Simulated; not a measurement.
# Pt: a test of stability by relaxation

The task, for Pt: break the symmetry and see whether a relaxation comes back.

Method: DFT PBEsol, scalar-relativistic, plane waves, PAW.

2 further runs of the same task are left out: 2 set aside as unsound or not needed.

### 1 Starting point

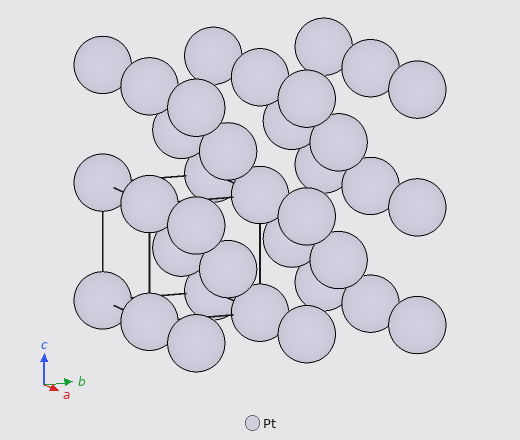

The starting structure, seen slightly off an axis (platinum light grey). 2×2×2 cells are drawn. Atoms on the faces are drawn again on the opposite ones. The cell drawn here is the conventional one.

Coordinates:

```cif
data_structure
_symmetry_space_group_name_H-M 'P 1'
_symmetry_Int_Tables_number 1
_cell_length_a 2.7028
_cell_length_b 2.7028
_cell_length_c 2.7028
_cell_angle_alpha 109.471
_cell_angle_beta 109.471
_cell_angle_gamma 109.471
_cell_volume 15.20
loop_
_atom_site_label
_atom_site_type_symbol
_atom_site_fract_x
_atom_site_fract_y
_atom_site_fract_z
_atom_site_occupancy
Pt1 Pt 0.00000 0.00000 0.00000 1
```

It goes back to an entry of the Materials Project, which need not be the stable form.

It is the result of an earlier relaxation at this level (volume 15.20 Å³/atom; gap on the mesh: none (metal)).

### 2 Zero of energy

The reference gives a free energy of -12383.7054 eV, pressure 0.34 GPa, largest force 0.000 eV/Å and gap on the mesh none (metal). It was computed beforehand with the settings of the runs below.

### 3 The disturbance

Cell sheared at random, sigma 0.06. Displacements in the unstrained cell, with the mean shift removed:

| atom | ux (Å) | uy (Å) | uz (Å) |
| --- | --- | --- | --- |
| Pt1 | 0.000 | 0.000 | 0.000 |

Strain (xx, yy, zz, yz, xz, xy; engineering shear): (0.0400, -0.0863, 0.0463, 0.0323, -0.0769, 0.0372).

### 4 The disturbed cell, one point

input.yaml

```yaml
crystal:
  lattice:
    - [-1.6538585026, 1.4219148713, 1.7179205728]
    - [1.5338882419, -1.3715601233, 1.5475955641]
    - [1.7119013668, 1.4296029874, -1.6675658248]
  atoms:
    - { symbol: Pt, position: [0.0, 0.0, 0.0] }
basis:
  ecutwfc: 420
kpoints:
  mp_grid: { grid: [16, 16, 16] }
hamiltonian:
  xc: pbesol
scf:
  occupations: { method: gaussian, width: 0.15 }
output:
  forces: true
  stress: true
  eigenvalues: true
```

The run is started by

```console
$ dft run input.yaml --threads 2 --pin off --max-ram 5120MiB --backend cpu --events-out ev --progress --plain --runs-dir out
```

Log (excerpt; [...] marks lines left out):

```text
Warning: RAYON_NUM_THREADS=2 ignored (pool sized by the plan → 2); use --threads N
[...]
Pseudopotentials: kind: paw
Pseudopotential: Pt, paw, valence charge 18, recommended cutoff 420 eV (normal), Pt.paw
Functional definition: PBEsol
[...]
Crystal: 1 atoms, lattice volume = 15.081 Å³
Basis set: ecut = 420 eV, 299 PW (Γ), exchange–correlation on 40×36×40 points (8 copies of the dense FFT grid, shifted against one another)
Bands: 13, of which v1, the nominal top of the filled ones, is band 9 counted from 1 (8 counted from 0)
Symmetry: 2 space group operations
Space group: P-1 (ITA 2), of the structure as read, at distance tolerance 2.5e-5 Å
k-points: 2052 of 4096
[...]
SCF converged after 6 iterations
Free energy (F): -12383.689400 eV
[...]
E sigma→0 (E₀):  -12383.681661 eV
Entropy (-TS):   -0.015477 eV (-15.477 meV/atom)
Fermi energy:    23.087451 eV
[...]
--- Forces (eV/Å), atoms counted from 1 ---
  atom   1  Pt     0.00000000     0.00000000     0.00000000
[...]
--- Stress (GPa, compression-positive) ---
        8.967555      -7.951085      15.237117
       -7.951084      -4.098901      -7.617227
       15.237117      -7.617229       9.206998
  P = ⅓ Tr σ = 4.6919 GPa (46.919 kbar)
--- Band table (eV; the first three rows and the last of 2052) ---
  k-point 0: bands = ["-75.3207", "-29.3131", "-29.2332", "-29.2249", "12.9255", "18.2792", "19.2653", "20.3062", "20.9994", "22.6507", "38.3581", "39.7900", "42.0934"]
[...]
```

Wall time 10 s (2 threads of Arm Neoverse V2, shared host); peak memory 0.64 GiB.

[end of part 1 of 3]
